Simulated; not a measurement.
# Geometry relaxation, with input and output: C2H4CuNS

- system: C2H4CuNS
- method: RKS PBE0-D4/def2-SVP

The geometry: GFN2-xTB start. Figures and captions count atoms from 1; the log counts them from 0 in places.

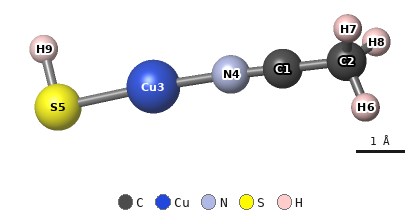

Figure 1. The input geometry (ball-and-stick view, seen at a tilt; atoms are numbered from 1 in the order of the input). Sticks mark near contacts. Bond lengths as drawn: Cu–N 1.74 Å, Cu–S 2.14 Å, C–C 1.42 Å, C–H 1.09 Å, C–N 1.15 Å and H–S 1.32 Å.

The input
```yaml
crystal:
  periodic: [false, false, false]
  atoms:
    - {symbol: C, position_ang: [0.100750, 0.044830, 0.838040]}
    - {symbol: C, position_ang: [0.141880, 0.071800, 2.261850]}
    - {symbol: Cu, position_ang: [0.062230, 0.023550, -2.050650]}
    - {symbol: N, position_ang: [0.061250, 0.018560, -0.314990]}
    - {symbol: S, position_ang: [0.172930, 0.081120, -4.191510]}
    - {symbol: H, position_ang: [1.044210, 0.588530, 2.590260]}
    - {symbol: H, position_ang: [0.150150, -0.946870, 2.651070]}
    - {symbol: H, position_ang: [-0.732550, 0.597520, 2.646920]}
    - {symbol: H, position_ang: [-1.000840, -0.479030, -4.430990]}
basis:
  gaussian: {orbitals: def2-SVP}
hamiltonian: {xc: pbe0, dispersion: d4}
scf: {lower_state_search: "off"}
output: {orbitals: {seedname: orbitals}}
relax: {f_tol: 0.02, max_steps: 100}
```

Launched with:
```bash
dft run in.yaml --threads 2 --pin off --events-out ev --progress --plain --max-ram 4352MiB
```

What the program printed
```
Functional definition: PBE0
  name "PBE0"
  cite "Adamo & Barone, J. Chem. Phys. 110, 6158 (1999) doi:10.1063/1.478522"
  cite "Perdew, Burke & Ernzerhof, Phys. Rev. Lett. 77, 3865 (1996) doi:10.1103/PhysRevLett.77.3865"
  parent pbe
  parameter a = 0.25
  parameter kappa = 0.804
  parameter beta = 0.06672455060314922
  exchange = (1 - a)*pbe_x(kappa = kappa, mu = beta*pi^2/3) + a*exact_x
  correlation = pbe_c(beta = beta)
these checks for a lower state are left out or cut short: stability, starts, cluster_reference, orbital_swaps, neighbouring_geometries, increment
1255 factors; integrals over basis functions are off by at most 4.0e-4 eV
mean field evaluation 1: about -59072.4629 eV, gradient 5.8e1 eV
mean field evaluation 2: about -58771.8035 eV, gradient 4.4e2 eV
mean field evaluation 4: about -59078.2000 eV, gradient 2.3e1 eV
mean field evaluation 8: about -59079.1745 eV, gradient 3.4e-1 eV
mean field evaluation 16: about -59079.1749 eV, gradient 8.0e-5 eV
mean field -59079.17488903 eV, -2171.1196318688 hartree, gradient 3.3e-6 eV, S^2 0.000000; 0 other end points of the search recorded, 0 dependent functions left out
the calculation of the forces begins
reference -59079.17493087 eV, -2171.1196334063 hartree; 34, 34 occupied and 77, 77 virtual orbitals, 1255 factors
relax step   1: F+E_penalty+E_count = -59079.32869014 eV  Δ(F+E_penalty+E_count) = +0.000e0 eV  max|allowed force component| = 1.925e0 eV/Å  Δτ_max = 0.0000 Å  (17 SCF iters, accepted)
these checks for a lower state are left out or cut short: stability, starts, cluster_reference, orbital_swaps, neighbouring_geometries, increment
1255 factors; integrals over basis functions are off by at most 4.4e-4 eV
mean field -59079.26202360 eV, -2171.1228340051 hartree, gradient 3.6e-6 eV, S^2 0.000000; 0 other end points of the search recorded, 0 dependent functions left out
the calculation of the forces begins
reference -59079.26206568 eV, -2171.1228355515 hartree; 34, 34 occupied and 77, 77 virtual orbitals, 1255 factors
relax step   2: F+E_penalty+E_count = -59079.41451416 eV  Δ(F+E_penalty+E_count) = -8.582e-2 eV  max|allowed force component| = 1.380e0 eV/Å  Δτ_max = 0.0647 Å  (22 SCF iters, accepted)
these checks for a lower state are left out or cut short: stability, starts, cluster_reference, orbital_swaps, neighbouring_geometries, increment
1255 factors; integrals over basis functions are off by at most 4.6e-4 eV
mean field evaluation 32: about -59079.3148 eV, gradient 1.0e-3 eV
mean field -59079.31479289 eV, -2171.1247732408 hartree, gradient 3.8e-6 eV, S^2 0.000000; 0 other end points of the search recorded, 0 dependent functions left out
the calculation of the forces begins
reference -59079.31483517 eV, -2171.1247747947 hartree; 34, 34 occupied and 77, 77 virtual orbitals, 1255 factors
relax step   3: F+E_penalty+E_count = -59079.46515125 eV  Δ(F+E_penalty+E_count) = -5.064e-2 eV  max|allowed force component| = 3.054e-1 eV/Å  Δτ_max = 0.0651 Å  (23 SCF iters, accepted)
these checks for a lower state are left out or cut short: stability, starts, cluster_reference, orbital_swaps, neighbouring_geometries, increment
1255 factors; integrals over basis functions are off by at most 4.7e-4 eV
mean field -59079.31857735 eV, -2171.1249123173 hartree, gradient 3.8e-6 eV, S^2 0.000000; 0 other end points of the search recorded, 0 dependent functions left out
the calculation of the forces begins
reference -59079.31861969 eV, -2171.1249138733 hartree; 34, 34 occupied and 77, 77 virtual orbitals, 1255 factors
relax step   4: F+E_penalty+E_count = -59079.46843540 eV  Δ(F+E_penalty+E_count) = -3.284e-3 eV  max|allowed force component| = 3.182e-2 eV/Å  Δτ_max = 0.0171 Å  (23 SCF iters, accepted)
these checks for a lower state are left out or cut short: stability, starts, cluster_reference, orbital_swaps, neighbouring_geometries, increment
1255 factors; integrals over basis functions are off by at most 4.7e-4 eV
mean field -59079.31540021 eV, -2171.1247955594 hartree, gradient 3.8e-6 eV, S^2 0.000000; 0 other end points of the search recorded, 0 dependent functions left out
the calculation of the forces begins
reference -59079.31544260 eV, -2171.1247971171 hartree; 34, 34 occupied and 77, 77 virtual orbitals, 1255 factors
relax step   5: F+E_penalty+E_count = -59079.46534907 eV  Δ(F+E_penalty+E_count) = +3.086e-3 eV  max|allowed force component| = 2.159e-1 eV/Å  Δτ_max = 0.0209 Å  (22 SCF iters, rejected (line search))
these checks for a lower state are left out or cut short: stability, starts, cluster_reference, orbital_swaps, neighbouring_geometries, increment
1255 factors; integrals over basis functions are off by at most 4.7e-4 eV
mean field -59079.31896155 eV, -2171.1249264364 hartree, gradient 2.4e-6 eV, S^2 0.000000; 0 other end points of the search recorded, 0 dependent functions left out
the calculation of the forces begins
reference -59079.31900390 eV, -2171.1249279926 hartree; 34, 34 occupied and 77, 77 virtual orbitals, 1255 factors
relax step   6: F+E_penalty+E_count = -59079.46876546 eV  Δ(F+E_penalty+E_count) = -3.301e-4 eV  max|allowed force component| = 1.846e-2 eV/Å  Δτ_max = 0.0104 Å  (16 SCF iters, accepted)
```

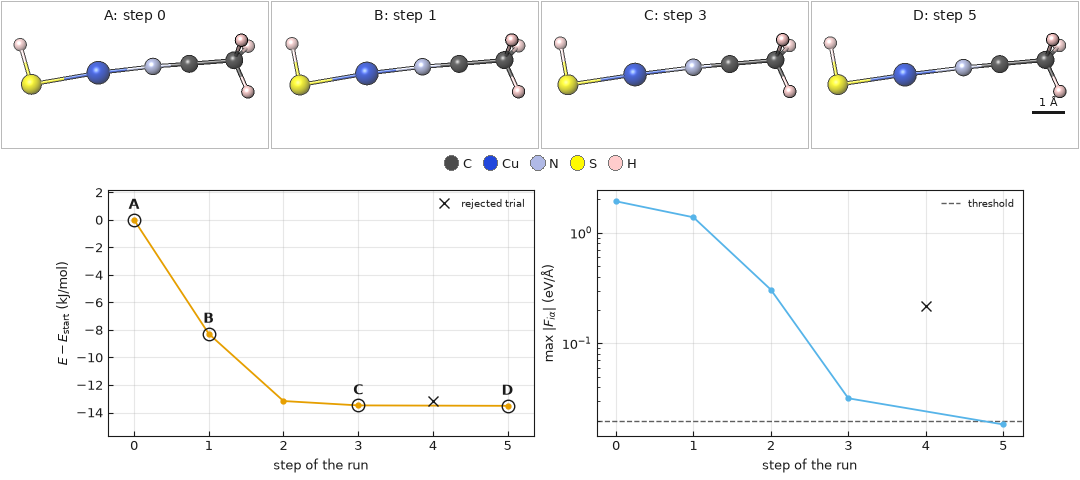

Figure 2. Frames of the relaxation (ball-and-stick view, seen at a tilt) above the curves, on which the letters mark them (the first geometry is step 0 here and step 1 in the log).

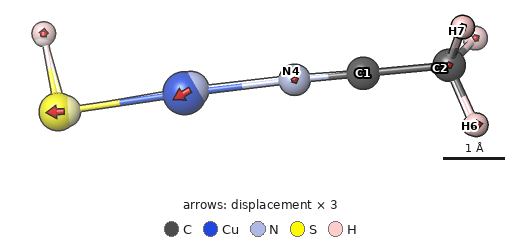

Figure 3. Start (faint) and end (solid) with the displacements as red arrows, magnified 3 times (ball-and-stick view, seen at a tilt). The two geometries are laid on each other by the best rigid fit. Over 5 geometry steps the energy falls by 13.5 kJ/mol. Largest force component: 1.9 eV/Å at the start, 0.018 eV/Å at the end. The line search rejected the trial step at point 4 (counted from 0) and went back. Cu3 moves most after the best rigid fit: 0.12 Å. By element the largest moves are Cu 0.12 Å, S 0.11 Å, H 0.06 Å, N 0.04 Å, C 0.04 Å. Distances before and after: Cu3–N4 1.736 → 1.860 Å, S5–H9 1.322 → 1.354 Å, C1–C2 1.425 → 1.447 Å, C2–H6 1.090 → 1.100 Å. Among the angles that change: Cu3–S5–H9 97.1° → 93.1°. (Atoms are counted from 1 in the order of the input.)

```
Total energy: -59079.46880780 eV, -2171.1304331845 hartree
Atom 0 at     0.111625     0.049925     0.854627 Å, force    -0.007923    -0.006297    -0.014642 eV/Å
Atom 1 at     0.134957     0.068400     2.301147 Å, force     0.001015     0.002714     0.003776 eV/Å
Atom 2 at     0.108665     0.042357    -2.160746 Å, force    -0.005541    -0.003009    -0.009847 eV/Å
Atom 3 at     0.095299     0.036849    -0.301002 Å, force     0.018464     0.011634     0.017409 eV/Å
Atom 4 at     0.171965     0.075556    -4.302831 Å, force    -0.003018    -0.002054     0.012003 eV/Å
Atom 5 at     1.037995     0.588602     2.652492 Å, force    -0.000769    -0.001317     0.000313 eV/Å
Atom 6 at     0.140305    -0.959438     2.692396 Å, force    -0.001512     0.000580    -0.003042 eV/Å
Atom 7 at    -0.751300     0.593838     2.685847 Å, force    -0.000675    -0.002213    -0.001585 eV/Å
Atom 8 at    -1.049502    -0.496079    -4.421930 Å, force    -0.000040    -0.000038    -0.004385 eV/Å
Dipole moment:    -0.150890    -0.067134     2.183961 e Å
Checks for a lower state left out: stability, starts, cluster_reference, orbital_swaps, neighbouring_geometries, increment
```

Trajectory as extended XYZ (Å, eV, eV/Å), 6 frames, from step=1 to step=6
```
9
Properties=species:S:1:pos:R:3:forces:R:3 step=1 energy=-59079.32869
C     0.1008    0.0448    0.8380   -0.0539  -0.0372  -0.3484
C     0.1419    0.0718    2.2618    0.0213   0.0132   0.3579
Cu    0.0622    0.0236   -2.0507   -0.0353  -0.0225  -1.9252
N     0.0612    0.0186   -0.3150    0.0148   0.0166   1.4078
S     0.1729    0.0811   -4.1915    0.8033   0.3857   0.0479
H     1.0442    0.5885    2.5903    0.2614   0.1501   0.1733
H     0.1502   -0.9469    2.6511    0.0052  -0.2921   0.1823
H    -0.7326    0.5975    2.6469   -0.2484   0.1531   0.1801
H    -1.0008   -0.4790   -4.4310   -0.7686  -0.3669  -0.0757
9
Properties=species:S:1:pos:R:3:forces:R:3 step=2 energy=-59079.41451
C     0.1026    0.0457    0.8307   -0.0461  -0.0337  -0.4096
C     0.1378    0.0700    2.2693    0.0182   0.0108   0.1659
Cu    0.0793    0.0298   -2.0982    0.0552   0.0221  -1.2268
N     0.0697    0.0224   -0.3271    0.0123   0.0183   1.3795
S     0.1877    0.0874   -4.2409    0.1600   0.0766   0.0428
H     1.0423    0.5889    2.6119    0.0661   0.0382   0.0345
H     0.1451   -0.9538    2.6648   -0.0005  -0.0779   0.0353
H    -0.7423    0.5969    2.6598   -0.0674   0.0393   0.0349
H    -1.0221   -0.4872   -4.3704   -0.1977  -0.0938  -0.0565
9
Properties=species:S:1:pos:R:3:forces:R:3 step=3 energy=-59079.46515
C     0.1075    0.0479    0.8502   -0.0237  -0.0190  -0.0199
C     0.1368    0.0698    2.2962    0.0073   0.0052   0.0445
Cu    0.1055    0.0394   -2.1427   -0.0314  -0.0157  -0.3054
N     0.0830    0.0284   -0.3056    0.0425   0.0285   0.2786
S     0.1753    0.0790   -4.2882   -0.0394  -0.0194   0.0217
H     1.0412    0.5906    2.6451   -0.0139  -0.0078  -0.0155
H     0.1440   -0.9573    2.6909   -0.0031   0.0122  -0.0142
H    -0.7479    0.5960    2.6850    0.0090  -0.0086  -0.0139
H    -1.0453   -0.4939   -4.4309    0.0527   0.0246   0.0241
9
Properties=species:S:1:pos:R:3:forces:R:3 step=4 energy=-59079.46844
C     0.1091    0.0488    0.8538   -0.0196  -0.0155   0.0038
C     0.1362    0.0695    2.3001    0.0015   0.0021   0.0088
Cu    0.1052    0.0395   -2.1598   -0.0023  -0.0017  -0.0318
N     0.0867    0.0309   -0.3015    0.0305   0.0212   0.0116
S     0.1758    0.0784   -4.3023   -0.0051  -0.0033   0.0279
H     1.0399    0.5900    2.6494   -0.0018  -0.0011  -0.0015
H     0.1423   -0.9581    2.6921   -0.0004   0.0015  -0.0022
H    -0.7495    0.5948    2.6863    0.0011  -0.0013  -0.0023
H    -1.0457   -0.4938   -4.4180   -0.0039  -0.0018  -0.0142
9
Properties=species:S:1:pos:R:3:forces:R:3 step=5 energy=-59079.46535 accepted=F
C     0.0940    0.0345    0.8529    0.1809   0.1621   0.2159
C     0.1378    0.0712    2.3000   -0.1190  -0.1204  -0.0379
Cu    0.1101    0.0459   -2.1603   -0.0172  -0.0139   0.0718
N     0.0932    0.0352   -0.3014   -0.0500  -0.0443  -0.1629
S     0.1737    0.0760   -4.2944    0.0185   0.0104  -0.0930
H     1.0415    0.5913    2.6494    0.0148   0.0081  -0.0784
H     0.1443   -0.9563    2.6916   -0.0078   0.0069   0.0536
H    -0.7477    0.5965    2.6855   -0.0095  -0.0040   0.0264
H    -1.0468   -0.4944   -4.4233   -0.0107  -0.0049   0.0044
9
Properties=species:S:1:pos:R:3:forces:R:3 step=6 energy=-59079.46876
C     0.1116    0.0499    0.8546   -0.0079  -0.0063  -0.0146
C     0.1350    0.0684    2.3011    0.0010   0.0027   0.0038
Cu    0.1087    0.0424   -2.1607   -0.0055  -0.0030  -0.0098
N     0.0953    0.0368   -0.3010    0.0185   0.0116   0.0174
S     0.1720    0.0756   -4.3028   -0.0030  -0.0021   0.0120
H     1.0380    0.5886    2.6525   -0.0008  -0.0013   0.0003
H     0.1403   -0.9594    2.6924   -0.0015   0.0006  -0.0030
H    -0.7513    0.5938    2.6858   -0.0007  -0.0022  -0.0016
H    -1.0495   -0.4961   -4.4219    0.0000   0.0000  -0.0044
```

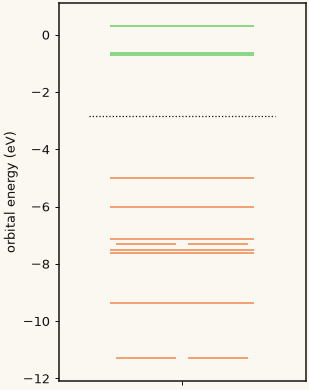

Figure 4. Orbital energies near the frontier; the dotted line parts filled from empty levels, and levels within 0.02 eV of each other stand side by side. Highest filled −5.00 eV, lowest empty −0.69 eV, 4.31 eV apart.

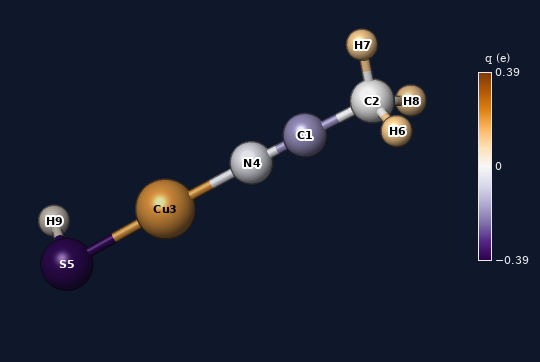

Figure 5. Mulliken charges, as the colour of each atom (ball-and-stick view, seen at a tilt; atoms are numbered from 1 in the order of the input). By element: C −0.19 to 0.00, Cu +0.19, N −0.02, S −0.38 and H +0.04 to +0.12 e.

Key numbers

```csv
quantity,value
outcome,converged
total energy,−59079.4688 eV
mean-field energy,−59079.3190 eV
dispersion energy,−0.1498 eV
HOMO,−5.00 eV
LUMO,−0.69 eV
largest force (length of the vector) at the end,0.028 eV/Å
dipole moment,10.52 D
hardware,"2 threads of AMD EPYC, 15 GiB of memory available, shared host"
wall time,6.5 s (CPU time 12 s)
peak memory,0.27 GiB
```
